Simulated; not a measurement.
**Single-point calculation, with input and output: AlGaSb2**

The run: single-point calculation of AlGaSb2 (slab, 8 atoms in the cell). Method and program: DFT PBE, scalar-relativistic, plane waves, PAW, no spin polarisation.

The structure derives from a Materials Project entry. It belongs to a series of runs on one base structure; here: the slab alone at its places under the adsorbate. Figures and captions count atoms from 1; the log counts them from 0 in places.

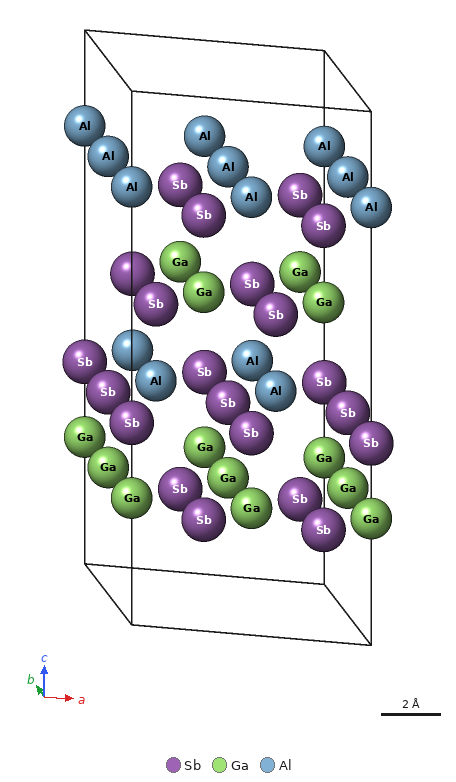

The structure as given in the input (spheres-only view of the 2 × 2 repeat of the cell, with the vacuum cut short, seen slightly off an axis). An atom can appear more than once, as a periodic image.

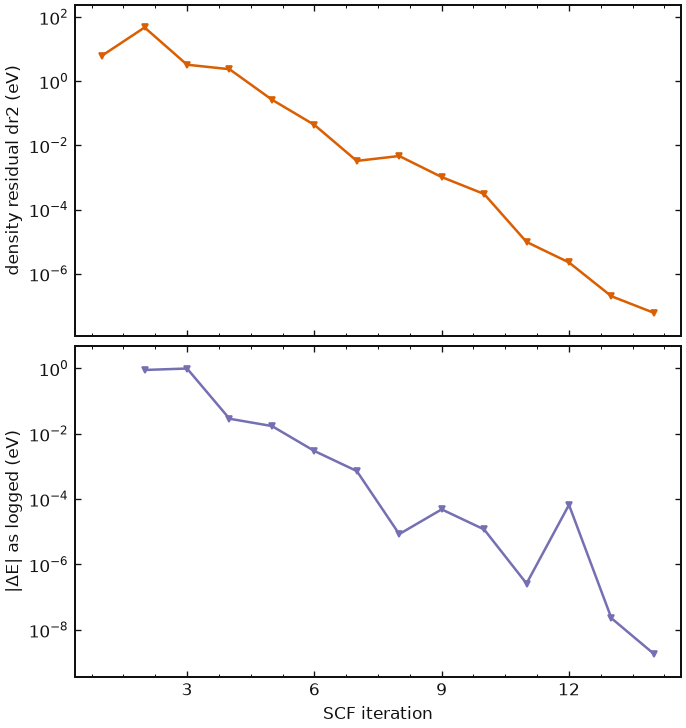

Convergence of the self-consistent field: density residual dr2 and size of the energy change against the SCF iteration. The residual comes down, with one marked jump up, by a factor of about 7, at step 2.

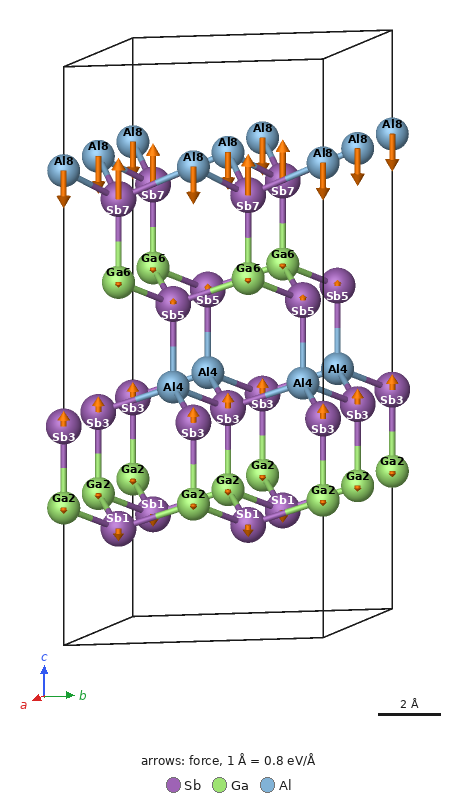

Forces on the atoms as orange arrows (ball-and-stick view of the 2 × 2 repeat of the cell, with the vacuum cut short, seen slightly off an axis; atoms are numbered from 1 in the order of the input); the smallest are left out. The largest act on Sb7 (1.08 eV/Å); Al8 (0.99 eV/Å); Sb3 (0.41 eV/Å). The geometry is not a stationary point of this energy.

The input and output of the run follow.

## Input
```yaml
crystal:
  lattice:
    - [4.35756274, 0.0, 0.0]
    - [-2.17878137, 3.77376003, 0.0]
    - [0.0, 0.0, 30.2811412022]
  atoms:
    - { symbol: Sb, position: [0.6666666666, 0.3333333334, 0.2972146902] }
    - { symbol: Ga, position: [0.0, 0.0, 0.3263522398] }
    - { symbol: Sb, position: [0.0, 0.0, 0.4142190811] }
    - { symbol: Al, position: [0.3333333334, 0.6666666668, 0.4435803271] }
    - { symbol: Sb, position: [0.3333333334, 0.6666666668, 0.533037601] }
    - { symbol: Ga, position: [0.6666666666, 0.3333333334, 0.5630028303] }
    - { symbol: Sb, position: [0.6666666666, 0.3333333334, 0.6527844857] }
    - { symbol: Al, position: [0.0, 0.0, 0.6899306431] }
basis:
  ecutwfc: 420.0
  fft_grid_basis: typed
kpoints:
  mp_grid: { grid: [9, 9, 1] }
hamiltonian:
  xc: pbe
  pseudopotentials: { kind: paw }
scf:
  occupations: { method: gaussian, width: 0.05 }
output:
  forces: true
  eigenvalues: true
  write_density: true
  volumetric_format: npy
efield:
  axis: 3
  dipole_correction: true
  ramp_width: 0.04
```

Launched with:
```bash
dft run input.yaml --threads 4 --pin off --max-ram 8847MiB --backend cpu --events-out ev --progress --plain --runs-dir out
```

## Output
```
Engine: dft, aarch64-unknown-linux-gnu
Pseudopotentials: kind: paw
Pseudopotential: Sb, paw, valence charge 15, recommended cutoff 420 eV (normal), Sb.paw
Pseudopotential: Ga, paw, valence charge 13, recommended cutoff 420 eV (normal), Ga.paw
Pseudopotential: Al, paw, valence charge 3, recommended cutoff 420 eV (normal), Al.paw
Functional definition: PBE
  parameter kappa = 0.804
  parameter beta = 0.06672455060314922
  exchange = pbe_x(kappa = kappa, mu = beta*pi^2/3)
  correlation = pbe_c(beta = beta)
Crystal: 8 atoms, lattice volume = 497.955 Å³
Basis set: ecut = 420 eV, 9779 PW (Γ), exchange–correlation on 60×60×432 points (8 copies of the dense FFT grid, shifted against one another)
Bands: 56, of which v1, the nominal top of the filled ones, is band 46 counted from 1 (45 counted from 0)
Symmetry: 6 space group operations
Space group: P3m1 (ITA 156), of the structure as read, at distance tolerance 7.9e-5 Å
k-points: 12 of 81 (time reversal used)
Non-local potential: Sb, projectors of the file, l = 0: 2, l = 1: 2, l = 2: 2, l = 3: 2
Non-local potential: Ga, projectors of the file, l = 0: 2, l = 1: 2, l = 2: 3, l = 3: 1
Non-local potential: Al, projectors of the file, l = 0: 2, l = 1: 2, l = 2: 1
PAW form: soft (Blöchl's): semilocal exchange-correlation on the pseudo side does not see the compensation charge
PAW one-centre angular grid: Sb, 590 points (default); XC on 64 Gauss nodes
PAW one-centre angular grid: Ga, 590 points (default); XC on 64 Gauss nodes
PAW one-centre angular grid: Al, 110 points (default); XC on 64 Gauss nodes
Initial density: superposition of atomic densities (neutral atoms: chi_scale 0, normalization atom), corrected by the library's trained network
Initial wavefunctions: pseudopotential atomic-orbital guess
Functional: x = pbe(κ = 0.804, μ = 0.2195149727645171), c = pbe(β = 0.06672455060314922)
SCF iter   1: F=—  HF=-34578.362258 eV  |F-HF|=—  |Δ(HF+E_count)|=         —  Δρ=4.78e-3  dr2=6.32e0  ethr=1.77e-3  p=0.086 e·Å  D=3.12e-2 V/Å  ΔV_dip=-0.94 eV  dr2_dipole=4.80e0  V_vac-E_F(+/−)=4.03/4.97 eV  ⟨swp⟩=7.5  Hψ=2799  notcnv=0  defer=11
efield: sawtooth ramp at fractional position 0.9736 (placed from the atoms, in the widest stretch of the axis that holds none; the zero of the levels goes with the place), width 0.0400; the density the first Hamiltonian is built on has a dipole p = 0.086 e·Å; the dipole correction subtracts the counter field D = 3.12e-2 V/Å, which shifts the + side's vacuum level by -0.94 eV against the − side's; the planar-averaged density in the ramp window peaks in size at 8.0e-6 e/Å³
preconditioner: auto → LDOS  [insulator: Δε(μ)=0.081 eV  Ē_g=11.228 eV  σ=0.050 eV  W_gap=0.72  n_scr=84 (ndim 8)  ℏωp=12.0 eV  f_vac=0.493  D(μ)=0.96/eV (n_scr^D=4)  ε∞_Penn≈2.1  β→1.0]
SCF iter   2: F=—  HF=-34579.256086 eV  |F-HF|=—  |Δ(HF+E_count)|=   8.94e-1  Δρ=1.37e-2  dr2=4.74e1  ethr=1.77e-3  p=0.265 e·Å  D=9.61e-2 V/Å  ΔV_dip=-2.91 eV  dr2_dipole=3.72e1  V_vac-E_F(+/−)=2.79/5.70 eV  ⟨swp⟩=3.0  Hψ=882  notcnv=0  defer=42  recentre
SCF iter   3: F=—  HF=-34578.265222 eV  |F-HF|=—  |Δ(HF+E_count)|=   9.91e-1  Δρ=3.44e-3  dr2=3.27e0  ethr=1.77e-3  p=0.106 e·Å  D=3.84e-2 V/Å  ΔV_dip=-1.16 eV  dr2_dipole=2.50e0  V_vac-E_F(+/−)=3.93/5.09 eV  ⟨swp⟩=2.8  Hψ=1004  notcnv=0  defer=24
SCF iter   4: F=—  HF=-34578.236454 eV  |F-HF|=—  |Δ(HF+E_count)|=   2.88e-2  Δρ=3.09e-3  dr2=2.37e0  ethr=1.77e-3  p=0.144 e·Å  D=5.22e-2 V/Å  ΔV_dip=-1.58 eV  dr2_dipole=1.82e0  V_vac-E_F(+/−)=3.73/5.31 eV  ⟨swp⟩=1.1  Hψ=730  notcnv=0  defer=30
SCF iter   5: F=—  HF=-34578.219241 eV  |F-HF|=—  |Δ(HF+E_count)|=   1.72e-2  Δρ=1.03e-3  dr2=2.66e-1  ethr=1.77e-3  p=0.137 e·Å  D=4.96e-2 V/Å  ΔV_dip=-1.50 eV  dr2_dipole=1.97e-1  V_vac-E_F(+/−)=3.76/5.26 eV  ⟨swp⟩=1.0  Hψ=661  notcnv=0  defer=30
SCF iter   6: F=—  HF=-34578.216268 eV  |F-HF|=—  |Δ(HF+E_count)|=   2.97e-3  Δρ=4.52e-4  dr2=4.36e-2  ethr=2.89e-4  p=0.135 e·Å  D=4.92e-2 V/Å  ΔV_dip=-1.49 eV  dr2_dipole=3.10e-2  V_vac-E_F(+/−)=3.77/5.26 eV  ⟨swp⟩=1.0  Hψ=623  notcnv=0  defer=46
SCF iter   7: F=—  HF=-34578.215547 eV  |F-HF|=—  |Δ(HF+E_count)|=   7.22e-4  Δρ=1.82e-4  dr2=3.28e-3  ethr=4.74e-5  p=0.136 e·Å  D=4.94e-2 V/Å  ΔV_dip=-1.50 eV  dr2_dipole=2.26e-3  V_vac-E_F(+/−)=3.78/5.27 eV  ⟨swp⟩=1.0  Hψ=623  notcnv=0  defer=46
SCF iter   8: F=—  HF=-34578.215555 eV  |F-HF|=—  |Δ(HF+E_count)|=   8.49e-6  Δρ=1.44e-4  dr2=4.66e-3  ethr=3.56e-6  p=0.135 e·Å  D=4.91e-2 V/Å  ΔV_dip=-1.49 eV  dr2_dipole=3.51e-3  V_vac-E_F(+/−)=3.78/5.27 eV  ⟨swp⟩=1.0  Hψ=623  notcnv=0  defer=46
SCF iter   9: F=—  HF=-34578.215507 eV  |F-HF|=—  |Δ(HF+E_count)|=   4.85e-5  Δρ=6.45e-5  dr2=1.03e-3  ethr=3.56e-6  p=0.136 e·Å  D=4.94e-2 V/Å  ΔV_dip=-1.49 eV  dr2_dipole=7.69e-4  V_vac-E_F(+/−)=3.78/5.27 eV  ⟨swp⟩=1.0  Hψ=623  notcnv=0  defer=46
SCF iter  10: F=—  HF=-34578.215495 eV  |F-HF|=—  |Δ(HF+E_count)|=   1.18e-5  Δρ=3.53e-5  dr2=3.05e-4  ethr=1.12e-6  p=0.136 e·Å  D=4.93e-2 V/Å  ΔV_dip=-1.49 eV  dr2_dipole=2.30e-4  V_vac-E_F(+/−)=3.78/5.27 eV  ⟨swp⟩=1.0  Hψ=623  notcnv=0  defer=46
SCF iter  11: F=—  HF=-34578.215495 eV  |F-HF|=—  |Δ(HF+E_count)|=   2.61e-7  Δρ=8.92e-6  dr2=9.74e-6  ethr=3.32e-7  p=0.136 e·Å  D=4.93e-2 V/Å  ΔV_dip=-1.49 eV  dr2_dipole=7.25e-6  V_vac-E_F(+/−)=3.78/5.27 eV  ⟨swp⟩=1.1  Hψ=624  notcnv=0  defer=46
SCF iter  12: F=—  HF=-34578.215561 eV  |F-HF|=—  |Δ(HF+E_count)|=   6.68e-5  Δρ=4.98e-6  dr2=2.24e-6  ethr=1.06e-8  p=0.136 e·Å  D=4.93e-2 V/Å  ΔV_dip=-1.49 eV  dr2_dipole=1.75e-6  V_vac-E_F(+/−)=3.78/5.27 eV  ⟨swp⟩=2.0  Hψ=700  notcnv=0  defer=49
SCF iter  13: F=—  HF=-34578.215561 eV  |F-HF|=—  |Δ(HF+E_count)|=   2.27e-8  Δρ=2.60e-6  dr2=1.98e-7  ethr=2.43e-9  p=0.136 e·Å  D=4.93e-2 V/Å  ΔV_dip=-1.49 eV  dr2_dipole=9.66e-8  V_vac-E_F(+/−)=3.78/5.27 eV  ⟨swp⟩=1.7  Hψ=649  notcnv=0  defer=49
SCF iter  14: F=-34578.215561 eV  HF=-34578.215561 eV  |F-HF|=5.85e-8  |Δ(HF+E_count)|=   1.84e-9  Δρ=1.31e-6  dr2=6.02e-8  ethr=1.09e-10  p=0.136 e·Å  D=4.93e-2 V/Å  ΔV_dip=-1.49 eV  dr2_dipole=1.74e-8  V_vac-E_F(+/−)=3.78/5.27 eV  ⟨swp⟩=17.0  Hψ=3001  notcnv=0
SCF 1 converged in 14 iterations: F = -34578.215561 eV  dr2 = 6.02e-8
  greatest PAW one-centre occupation: 0.995 electrons in one spin orbital (limit 2), on the Sb atom at site 0 (counted from 0), in its partial waves of l = 2
SCF converged after 14 iterations
Free energy (F): -34578.215561 eV
Harris-Foulkes:  -34578.215561 eV  (|F-HF|=5.85e-8)
Internal energy: -34578.207443 eV  (E = F + TS)
E sigma→0 (E₀):  -34578.211502 eV
Entropy (-TS):   -0.008118 eV (-1.015 meV/atom)
Fermi energy:    0.791195 eV
Dipole field:    D = 0.049186 V/Å  (p = 0.135352 e·Å, saw-weighted, corrected)
Work function:   Φ+ = 3.7820 eV   Φ− = 5.2714 eV
Levels:          The Fermi level and band energies are counted from a zero that moves with the ramp; work functions are not
--- Per-component energies (eV) ---
  E_band       = -1500.906099
  E_kinetic    = 1098.908334
  E_local      = -81706.373811  (includes V_loc(G=0)·N_el)
  E_nonlocal   = 2320.501518
  E_hartree    = 40073.113178
  E_xc         = -766.207625
  E_vxc        = -551.806777  (∫ρ·V_xc dr)
  E_paw        = -23215.566874  (= ΣΔE_a)
  E_vpaw       = -2811.380917  (= ΣTr[D̂ρ^β])
  E_aug_tail   = -0.000246  (compensation charges beyond the density's cutoff)
  E_efield     = 0.003329  (sawtooth field / dipole correction)
  E_vefield    = 2.967126  (∫n·V_field dr)
  E_ewald      = 27617.414754
  E_smearing   = -0.008118  (= −TS)
  E_closure    = -0.000000  (closes the sum)
  Σ components = -34578.215561   (vs F -34578.215561, Δ=0.00e0)
--- Forces (eV/Å), atoms counted from 1 ---
  atom   1  Sb     0.00000000     0.00000000    -0.32254725
  atom   2  Ga    -0.00000000    -0.00000000    -0.15624621
  atom   3  Sb     0.00000000     0.00000000     0.40717556
  atom   4  Al     0.00000000    -0.00000000    -0.03627977
  atom   5  Sb     0.00000000     0.00000000     0.15336340
  atom   6  Ga     0.00000000    -0.00000000    -0.14007850
  atom   7  Sb     0.00000000     0.00000000     1.08061329
  atom   8  Al    -0.00000000    -0.00000000    -0.98592177
  max |Σ_I F_I| component: 7.87e-5 eV/Å
--- Band table (eV; the first three rows and the last of 12) ---
  k-point 0: bands = ["-27.9485", "-27.9485", "-27.9482", "-27.9310", "-27.9310", "-27.8829", "-27.8549", "-27.8549", "-27.8052", "-27.8052", "-27.6317", "-27.6122", "-27.6122", "-27.5933", "-27.5933", "-27.2762", "-27.2762", "-27.2209", "-27.2209", "-27.2101", "-14.2536", "-14.2141", "-14.2141", "-14.1806", "-14.1806", "-13.6703", "-13.6214", "-13.6214", "-13.5857", "-13.5857", "-10.1485", "-9.6334", "-9.1646", "-8.6725", "-4.6811", "-3.4046", "-2.0046", "-0.1363", "-0.1363", "-0.0816", "0.1524", "0.1524", "0.5430", "0.5430", "1.0433", "1.0433", "1.2970", "1.5512", "1.9084", "2.4969", "2.5999", "3.8695", "3.8695", "4.1829", "4.3056", "4.3056"]
  k-point 1: bands = ["-27.9487", "-27.9481", "-27.9479", "-27.9312", "-27.9310", "-27.8826", "-27.8551", "-27.8549", "-27.8051", "-27.8047", "-27.6315", "-27.6124", "-27.6121", "-27.5933", "-27.5929", "-27.2762", "-27.2757", "-27.2210", "-27.2209", "-27.2098", "-14.2526", "-14.2165", "-14.2135", "-14.1811", "-14.1797", "-13.6690", "-13.6238", "-13.6208", "-13.5863", "-13.5848", "-10.0438", "-9.5352", "-9.0737", "-8.5750", "-4.6593", "-3.4222", "-2.1263", "-1.0729", "-0.8242", "-0.5222", "-0.3659", "-0.0318", "0.0077", "0.3777", "0.5908", "0.8528", "1.2271", "2.2989", "2.7601", "3.0607", "3.1636", "3.7413", "4.0883", "4.2273", "4.3142", "4.4850"]
  k-point 2: bands = ["-27.9491", "-27.9472", "-27.9470", "-27.9314", "-27.9307", "-27.8820", "-27.8555", "-27.8550", "-27.8051", "-27.8034", "-27.6308", "-27.6128", "-27.6119", "-27.5934", "-27.5918", "-27.2763", "-27.2744", "-27.2214", "-27.2209", "-27.2091", "-14.2502", "-14.2221", "-14.2123", "-14.1824", "-14.1771", "-13.6657", "-13.6297", "-13.6195", "-13.5877", "-13.5821", "-9.7410", "-9.2558", "-8.8208", "-8.2988", "-4.6984", "-3.6617", "-2.7657", "-2.2254", "-1.9942", "-1.4143", "-0.8067", "-0.6630", "-0.4214", "0.0069", "0.4506", "0.5377", "1.0132", "2.5778", "2.7229", "2.9578", "3.1964", "3.8870", "4.5328", "4.5357", "4.7759", "5.2289"]
  k-point 11: bands = ["-27.9477", "-27.9466", "-27.9457", "-27.9310", "-27.9310", "-27.8804", "-27.8561", "-27.8557", "-27.8032", "-27.8024", "-27.6290", "-27.6131", "-27.6122", "-27.5917", "-27.5912", "-27.2744", "-27.2736", "-27.2218", "-27.2215", "-27.2074", "-14.2428", "-14.2346", "-14.2129", "-14.1826", "-14.1729", "-13.6505", "-13.6487", "-13.6201", "-13.5882", "-13.5775", "-8.3360", "-8.3093", "-8.2487", "-7.3103", "-5.5542", "-4.9881", "-4.4904", "-4.3347", "-2.6141", "-2.4891", "-2.4154", "-1.9192", "-1.4611", "-1.1555", "-0.9630", "0.5966", "0.8536", "2.5833", "3.0375", "3.3732", "4.0807", "4.7369", "4.8720", "5.7360", "5.8657", "6.3038"]
```

## Results in brief

```tsv
quantity	value
outcome	converged
electrons treated	92
free energy	−34578.2156 eV
work function, top face	3.78 eV
work function, bottom face	5.27 eV
Fermi energy	0.791 eV
gap on the k-point mesh	none (metallic)
work function (upper face)	3.78 eV
largest force (length of the vector)	1.081 eV/Å
hardware	4 threads of Arm Neoverse N1, 98 GiB of memory available, shared host
wall time	20 s (CPU time 74 s)
peak memory	1 GiB
```
